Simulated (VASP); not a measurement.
# Gap, carriers and strain in PbS

Wanted: where the band edges of PbS lie, how heavy the carriers are and how strain moves the gap. The start is a computed cell from the Materials Project.

Program: VASP 6.6.1. Level of theory: LDA; plane waves and PAW (Pb_d, S), in the first sound run; inputs show where later runs differ. Results are calculated unless marked as measured.

### Step 1. Starting point

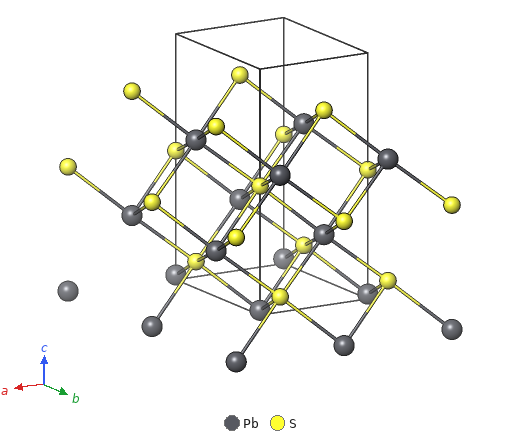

The starting structure, seen from a free direction (lead dark grey, sulfur yellow). 2×2×1 cells are drawn. This picture shows the conventional cell, with its axes. Bonds to atoms that aren't drawn are left out. Some periodic images of atoms are drawn too.

Coordinates:

```
Pb S
1.0
     2.11266    1.21975    3.45192
    -2.11266    1.21975    3.45192
     0.00000   -2.43949    3.45192
Pb S
1 1
Direct
  0.01943 0.01943 0.01943
  0.52496 0.52496 0.52496
```

### Step 2. Relaxation of the atoms

The cell is kept as given; the atoms are relaxed first, so that no residual force shifts the band edges.

INCAR reads:

```
SYSTEM = PbS
PREC = Accurate
ENCUT = 400
EDIFF = 1E-06
NELM = 100
ISMEAR = 0
SIGMA = 0.02
LREAL = .FALSE.
ALGO = Normal
GGA = CA
NBANDS = 16
LORBIT = 11
LWAVE = .FALSE.
LCHARG = .FALSE.
KPAR = 4
IBRION = 2
NSW = 40
ISIF = 2
EDIFFG = -0.005
```

POSCAR reads:

```
PbS
1.0
    2.1126620170      1.2197459840      3.4519160000
   -2.1126620170      1.2197459840      3.4519160000
    0.0000000000     -2.4394919680      3.4519160000
Pb S
1 1
Direct
    0.0194340000      0.0194340000      0.0194340000
    0.5249640000      0.5249640000      0.5249640000
```

KPOINTS reads:

```
Automatic mesh
0
Gamma
8 8 8
0 0 0
```

PAW data sets: Pb_d and S (LDA family, release 64).

Launch:

```
mpirun -np 4 vasp_std
```

The log of the run:

```text
[banner, memory and clock lines left out]
running    4 mpi-ranks, on    1 nodes
 distrk:  each k-point on    1 cores,    4 groups
 distr:  one band on    1 cores,    1 groups

 POSCAR found type information on POSCAR PbS
 POSCAR found :  2 types and       2 ions
 LDA part: xc-table for (Slater(with rela. corr.)+CA(PZ))
 , standard interpolation
 POSCAR, INCAR and KPOINTS ok, starting setup
 FFT: planning ... GRIDC
 FFT: planning ... GRID_SOFT
 FFT: planning ... GRID
 WAVECAR not read
 entering main loop
       N       E                     dE             d eps       ncg     rms          rms(c)
DAV:   1     0.140838676265E+03    0.14084E+03   -0.82202E+03  2080   0.112E+03
DAV:   2    -0.203538313950E+00   -0.14104E+03   -0.13690E+03  2304   0.298E+02
DAV:   3    -0.102141211982E+02   -0.10011E+02   -0.99586E+01  2752   0.841E+01
DAV:   4    -0.104210707476E+02   -0.20695E+00   -0.20691E+00  2624   0.145E+01
DAV:   5    -0.104303563999E+02   -0.92857E-02   -0.92853E-02  3032   0.274E+00    0.432E+00
DAV:   6    -0.997067509580E+01    0.45968E+00   -0.14672E+00  3232   0.825E+00    0.304E+00
DAV:   7    -0.996360818624E+01    0.70669E-02   -0.10417E-01  2672   0.169E+00    0.169E+00
DAV:   8    -0.995966976443E+01    0.39384E-02   -0.11994E-02  2680   0.109E+00    0.230E-01
DAV:   9    -0.995931403527E+01    0.35573E-03   -0.24513E-03  3192   0.376E-01    0.803E-02
DAV:  10    -0.995933711954E+01   -0.23084E-04   -0.14557E-04  2552   0.722E-02    0.495E-02
DAV:  11    -0.995933379021E+01    0.33293E-05   -0.14971E-05  2936   0.415E-02    0.844E-03
DAV:  12    -0.995933370942E+01    0.80787E-07   -0.63612E-07  1840   0.109E-02
   1 F= -.99593337E+01 E0= -.99593337E+01  d E =-.995933E+01
 curvature:   0.00 expect dE= 0.000E+00 dE for cont linesearch  0.000E+00
 trial: gam= 0.00000 g(F)=  0.114E-05 g(S)=  0.000E+00 ort = 0.000E+00 (trialstep = 0.100E+01)
 search vector abs. value=  0.114E-05
 reached required accuracy - stopping structural energy minimisation
```

The job ended after 5.6 s (4 MPI ranks of AMD EPYC 9R45, shared host; peak memory 0.54 GiB).

The logs omit lines about the potential files and the build; timing stands in the text.

OUTCAR, selected parts (step 2):

```text
ion  position               nearest neighbor table
   1  0.019  0.019  0.019-   2 2.96   2 2.96   2 2.96   2 3.02   2 3.02   2 3.02
   2  0.525  0.525  0.525-   1 2.96   1 2.96   1 2.96   1 3.02   1 3.02   1 3.02

  LATTYP: Found a trigonal (rhomboedric) cell.
 ALAT       =     4.2269191067
 COS(alpha) =     0.5003772895

 Subroutine GETGRP returns: Found  6 space group operations
 (whereof  6 operations were pure point group operations)

The static configuration has the point symmetry C_3v.

 Found     65 irreducible k-points:

   k-points           NKPTS =     65   k-points in BZ     NKDIM =     65   number of bands    NBANDS=     16

   dimension x,y,z NGX =    28 NGY =   28 NGZ =   28
   dimension x,y,z NGXF=    56 NGYF=   56 NGZF=   56

   ENCUT  =  400.0 eV  29.40 Ry    5.42 a.u.   6.89  6.89  6.89*2*pi/ulx,y,z

   NELECT =      20.0000    total number of electrons

 k-points in reciprocal lattice and weights: Automatic mesh
   0.00000000  0.00000000  0.00000000       0.002
   0.12500000  0.00000000  0.00000000       0.012
   0.25000000  0.00000000  0.00000000       0.012
   0.37500000  0.00000000 -0.00000000       0.012
   0.50000000  0.00000000  0.00000000       0.006
   0.12500000  0.12500000  0.00000000       0.012
   0.25000000  0.12500000  0.00000000       0.023
   0.37500000  0.12500000  0.00000000       0.023
   0.50000000  0.12500000  0.00000000       0.023
[...]
-0.37500000  0.50000000  0.37500000       0.012
   0.50000000  0.50000000  0.50000000       0.002

 average (electrostatic) potential at core
       1 -91.9304       2 -86.2892

 E-fermi :   5.3507

 k-point     1 :       0.0000    0.0000    0.0000
  band No.  band energies     occupation
    ...
      6      -8.0741      2.00000
      7      -0.8221      2.00000
      8       3.2449      2.00000
      9       3.2449      2.00000
     10       3.2487      2.00000
     11      10.2695      0.00000
     12      10.2944      0.00000
     13      10.2944      0.00000
     14      12.0070      0.00000
     15      12.0070      0.00000
    ...

 k-point     2 :       0.1250    0.0000    0.0000
  band No.  band energies     occupation
    ...
      6      -7.9424      2.00000
      7      -1.2387      2.00000
      8       3.2847      2.00000
      9       3.2877      2.00000
     10       3.5465      2.00000
     11       9.1155      0.00000
     12       9.5715      0.00000
     13       9.5725      0.00000
     14      11.8798      0.00000
     15      12.3604      0.00000
    ...

 k-point     3 :       0.2500    0.0000    0.0000
  band No.  band energies     occupation
    ...
      6      -7.5763      2.00000
      7      -2.1560      2.00000
      8       3.3988      2.00000
      9       3.4019      2.00000
     10       4.1482      2.00000
     11       7.5310      0.00000
     12       8.4100      0.00000
     13       8.4121      0.00000
     14      12.0324      0.00000
     15      13.2029      0.00000
    ...

  Total       -1.2259599     -1.2259599     -1.2193143      0.0000000      0.0000000      0.0000000
  in kB      -36.8023852    -36.8023852    -36.6028880      0.0000000      0.0000000      0.0000000
  external PRESSURE =     -36.7358861 kB  Pullay stress =       0.0000000 kB

  energy-cutoff  :      400.00
  volume of cell :       53.37
      direct lattice vectors                 reciprocal lattice vectors
     2.112662017  1.219745984  3.451916000     0.236668239  0.136640472  0.096564729
    -2.112662017  1.219745984  3.451916000    -0.236668239  0.136640472  0.096564729
     0.000000000 -2.439491968  3.451916000     0.000000000 -0.273280943  0.096564729

 POSITION                                       TOTAL-FORCE (eV/Angst)
 -----------------------------------------------------------------------------------
      0.00000      0.00000      0.20125         0.000000      0.000000     -0.003437
      0.00000      0.00000      5.43639         0.000000      0.000000      0.003437
 -----------------------------------------------------------------------------------
    total drift:                                0.000000     -0.000000      0.000879

  FREE ENERGIE OF THE ION-ELECTRON SYSTEM (eV)
  ---------------------------------------------------
  free  energy   TOTEN  =        -9.9593337094 eV

  energy  without entropy=       -9.9593337094  energy(sigma->0) =       -9.95933371

 reached required accuracy - stopping structural energy minimisation

 total charge
# of ion       s       p       d       tot
------------------------------------------
    1        1.480   0.515   9.839  11.834
    2        1.351   2.306   0.000   3.657
--------------------------------------------------
tot          2.832   2.821   9.839  15.491

[... 3 further parts left out ...]
```

CONTCAR:

```
PbS
   1.00000000000000
     2.1126620169999999    1.2197459840000000    3.4519160000000002
    -2.1126620169999999    1.2197459840000000    3.4519160000000002
     0.0000000000000000   -2.4394919680000000    3.4519160000000002
  Pb              S
     1     1
Direct
     0.0194339999999968    0.0194339999999968    0.0194339999999968
     0.5249639999999971    0.5249639999999971    0.5249639999999971
```

The gap is read on the k-mesh alone, so it is an upper bound where the band edges lie off the mesh. The run keeps the 6 symmetry operations of its start, so it cannot find a distortion of lower symmetry.

No atom moved by 0.005 Å in the relaxation.

This step gave:

```
SCF cycles                     : 12
electrons                      : 20
bands                          : 16
irreducible k-points           : 65
symmetry operations            : 6
free energy (TOTEN)            : -9.959 eV
Fermi energy                   : 5.351 eV
pressure                       : -3.674 GPa
metallic                       : no
valence top at k               : 0.5, 0, 0
conduction bottom at k         : 0.5, 0, 0
least direct gap at k          : 0.5, 0, 0
gap on the k-mesh              : 0.3054 eV
least direct gap on the k-mesh : 0.3054 eV
```

### Step 3. Bands on a dense mesh

A dense even mesh and a path are solved together, since either alone can miss a band edge.

Edit INCAR of step 2 so:

```diff
@@ -10,3 +10,3 @@
 GGA = CA
-NBANDS = 16
+NBANDS = 22
 LORBIT = 11
@@ -15,5 +15,2 @@
 KPAR = 4
-IBRION = 2
-NSW = 40
 ISIF = 2
-EDIFFG = -0.005
```

POSCAR is that of step 2.

KPOINTS reads:

```
Automatic mesh
0
Gamma
12 12 12
0 0 0
```

KPOINTS_OPT reads:

```
Line mode
24
Line-mode
Reciprocal
  0.00000000   0.00000000   0.00000000 GAMMA
  0.50000000   0.00000000   0.00000000 L

  0.50000000   0.00000000   0.00000000 L
  0.50000000   0.24990571  -0.24990571 B1

  0.75009429   0.50000000   0.24990571 B
  0.50000000   0.50000000   0.50000000 Z

  0.50000000   0.50000000   0.50000000 Z
  0.00000000   0.00000000   0.00000000 GAMMA

  0.00000000   0.00000000   0.00000000 GAMMA
  0.37495286   0.00000000  -0.37495286 X

  0.62504714   0.37495286   0.00000000 Q
  0.50000000   0.50000000   0.00000000 F

  0.50000000   0.50000000   0.00000000 F
  0.62504714   0.62504714   0.24990571 P1

  0.62504714   0.62504714   0.24990571 P1
  0.50000000   0.50000000   0.50000000 Z

  0.50000000   0.00000000   0.00000000 L
  0.75009429   0.37495286   0.37495286 P
```

Launch:

```
mpirun -np 4 vasp_std
```

The log of the run:

```text
[... set-up lines as in an earlier step ...]
 entering main loop
       N       E                     dE             d eps       ncg     rms          rms(c)
DAV:   1     0.156128502557E+03    0.15613E+03   -0.75964E+03  8354   0.808E+02
DAV:   2     0.227566213911E+01   -0.15385E+03   -0.14436E+03  8866   0.253E+02
DAV:   3    -0.100903843157E+02   -0.12366E+02   -0.12259E+02 10472   0.761E+01
DAV:   4    -0.104181019881E+02   -0.32772E+00   -0.32744E+00  9840   0.128E+01
DAV:   5    -0.104303940617E+02   -0.12292E-01   -0.12291E-01 11900   0.252E+00    0.430E+00
DAV:   6    -0.996972013839E+01    0.46067E+00   -0.10708E+00 13430   0.602E+00    0.303E+00
DAV:   7    -0.996307741247E+01    0.66427E-02   -0.99936E-02 10374   0.126E+00    0.170E+00
DAV:   8    -0.995897733261E+01    0.41001E-02   -0.11899E-02  9782   0.810E-01    0.227E-01
DAV:   9    -0.995847985096E+01    0.49748E-03   -0.24609E-03 12698   0.300E-01    0.913E-02
DAV:  10    -0.995851402975E+01   -0.34179E-04   -0.18120E-04  9556   0.598E-02    0.856E-02
DAV:  11    -0.995850536073E+01    0.86690E-05   -0.24825E-05 10564   0.358E-02    0.907E-03
DAV:  12    -0.995850534886E+01    0.11866E-07   -0.44033E-07  6602   0.594E-03
   1 F= -.99585053E+01 E0= -.99585053E+01  d E =-.884890E-12
 Start KPOINTS_OPT (optional k-point list driver)
k-point batch [1-189\216]
       N       E                     dE             ncg
DAV:   1     0.909284909191E+04   -0.79056E+05     8390
DAV:   2    -0.196087944714E+05   -0.28702E+05     8910
DAV:   3    -0.218966537829E+05   -0.22879E+04    10436
DAV:   4    -0.219556546649E+05   -0.59001E+02     9906
DAV:   5    -0.219578626384E+05   -0.22080E+01    11756
DAV:   6    -0.219579340227E+05   -0.71384E-01    10966
DAV:   7    -0.219579358495E+05   -0.18268E-02    12188
DAV:   8    -0.219579358712E+05   -0.21720E-04     8198
DAV:   9    -0.219579358726E+05   -0.14331E-05     7144
DAV:  10    -0.219579358731E+05   -0.49140E-06     6756
k-point batch [190-216\216]
       N       E                     dE             ncg
DAV:   1     0.815672594429E+05   -0.14675E+05     1202
DAV:   2     0.774797604378E+05   -0.40875E+04     1232
DAV:   3     0.771423592477E+05   -0.33740E+03     1528
DAV:   4     0.771330333321E+05   -0.93259E+01     1448
DAV:   5     0.771326901477E+05   -0.34318E+00     1702
DAV:   6     0.771326795046E+05   -0.10643E-01     1612
DAV:   7     0.771326793408E+05   -0.16382E-03     1722
DAV:   8     0.771326793376E+05   -0.32084E-05     1126
DAV:   9     0.771326793374E+05   -0.17989E-06     1032
```

Run time: 34 s. Hardware: 4 MPI ranks; peak memory 1.2 GiB.

Parts of OUTCAR (step 3):

```text
The static configuration has the point symmetry C_3v.

 Found    189 irreducible k-points:

   k-points           NKPTS =    189   k-points in BZ     NKDIM =    189   number of bands    NBANDS=     22

   NELECT =      20.0000    total number of electrons

 E-fermi :   5.3503

 k-point     1 :       0.0000    0.0000    0.0000
  band No.  band energies     occupation
    ...
      6      -8.0730      2.00000
      7      -0.8216      2.00000
      8       3.2460      2.00000
      9       3.2460      2.00000
     10       3.2500      2.00000
     11      10.2693      0.00000
     12      10.2944      0.00000
     13      10.2944      0.00000
     14      12.0073      0.00000
     15      12.0073      0.00000
    ...

 k-point     2 :       0.0833   -0.0000   -0.0000
  band No.  band energies     occupation
    ...
      6      -8.0139      2.00000
      7      -1.0169      2.00000
      8       3.2638      2.00000
      9       3.2668      2.00000
     10       3.3904      2.00000
     11       9.6512      0.00000
     12       9.9273      0.00000
     13       9.9293      0.00000
     14      11.9314      0.00000
     15      12.1786      0.00000
    ...

  Total       -1.2199699     -1.2199699     -1.2123151      0.0000000      0.0000000      0.0000000
  in kB      -36.6225700    -36.6225699    -36.3927780      0.0000000      0.0000000      0.0000000
  external PRESSURE =     -36.5459726 kB  Pullay stress =       0.0000000 kB

 POSITION                                       TOTAL-FORCE (eV/Angst)
 -----------------------------------------------------------------------------------
      0.00000      0.00000      0.20125         0.000000     -0.000000      0.000380
      0.00000      0.00000      5.43639         0.000000      0.000000     -0.000380
 -----------------------------------------------------------------------------------
    total drift:                                0.000000     -0.000000      0.000933

  FREE ENERGIE OF THE ION-ELECTRON SYSTEM (eV)
  ---------------------------------------------------
  free  energy   TOTEN  =        -9.9585053489 eV

  energy  without entropy=       -9.9585053489  energy(sigma->0) =       -9.95850535

 total charge
# of ion       s       p       d       tot
------------------------------------------
    1        1.481   0.515   9.839  11.834
    2        1.351   2.306   0.000   3.657
--------------------------------------------------
tot          2.832   2.821   9.839  15.492

[... 6 parts as in an earlier step ...]

[... 6 further parts left out ...]
```

Numbers from this step:

```yaml
bands: 22
irreducible_k_points: 189
fermi_energy: 5.350 eV
pressure: -3.655 GPa
least_gap_on_mesh_and_path: 0.3048 eV
least_direct_gap_on_mesh_and_path: 0.3048 eV
```

The electronic bands at the labelled points (eV, zero at the valence-band top; v1 is the highest filled band, c1 the lowest empty one):

| point | v4 | v3 | v2 | v1 | c1 | c2 | c3 | c4 |
| --- | --- | --- | --- | --- | --- | --- | --- | --- |
| Γ | -6.09 | -2.02 | -2.02 | -2.02 | 5.00 | 5.03 | 5.03 | 6.74 |
| L | -8.77 | -1.64 | -1.64 | 0.00 | 0.30 | 1.92 | 1.92 | 8.47 |
| B1 | -7.92 | -4.27 | -4.27 | -0.93 | 2.10 | 4.58 | 4.58 | 8.04 |
| jump to B | -7.92 | -4.27 | -4.27 | -0.93 | 2.10 | 4.58 | 4.58 | 8.04 |
| Z | -8.76 | -1.64 | -1.64 | -0.05 | 0.35 | 1.92 | 1.92 | 8.46 |
| Γ | -6.09 | -2.02 | -2.02 | -2.02 | 5.00 | 5.03 | 5.03 | 6.74 |
| X | -7.95 | -4.62 | -2.79 | -2.40 | 3.25 | 4.03 | 4.93 | 6.14 |
| jump to Q | -7.95 | -4.62 | -2.79 | -2.40 | 3.25 | 4.03 | 4.93 | 6.14 |
| F | -7.22 | -5.03 | -3.29 | -3.28 | 3.83 | 5.42 | 5.51 | 5.53 |
| P1 | -7.95 | -4.62 | -2.80 | -2.40 | 3.24 | 4.03 | 4.94 | 6.15 |
| Z | -8.76 | -1.64 | -1.64 | -0.05 | 0.35 | 1.92 | 1.92 | 8.46 |
| jump to L | -8.77 | -1.64 | -1.64 | 0.00 | 0.30 | 1.92 | 1.92 | 8.47 |
| P | -7.95 | -4.62 | -2.80 | -2.40 | 3.24 | 4.03 | 4.94 | 6.15 |

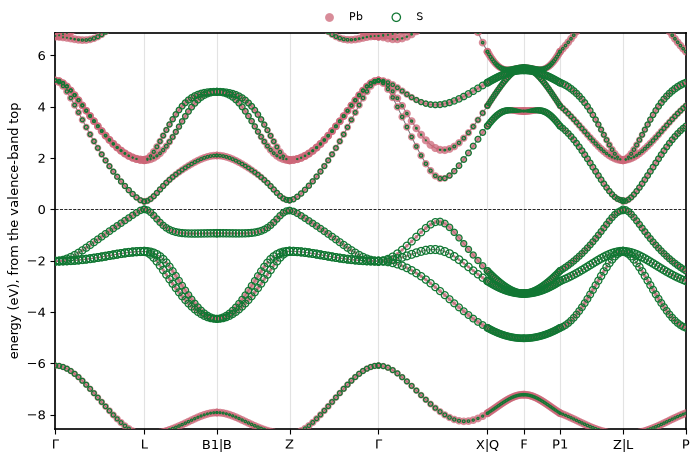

Electronic bands along the path; dots are coloured as in the legend, and their area grows with the weight.

On this path the gap is direct, 0.30 eV, with the valence top at L and the conduction bottom at L.

(Part 1 of 9 ends here.)

[Lines on the potential files, build, host, timing and source positions are cut from VASP's logs without a mark.]

[Logs are printed without paths, hosts, clocks, repeated set-up lines and the standing remarks that a program may print on its own settings, such as how far it seeks lower states.]

[Hosts, paths, dates, database ids (printed as entryN), source tags and the programs' standing remarks are cut or masked in the printed files.]

[In band tables of VASP the shares of atoms and orbitals are scaled to a sum of 1 inside the atoms' spheres.]
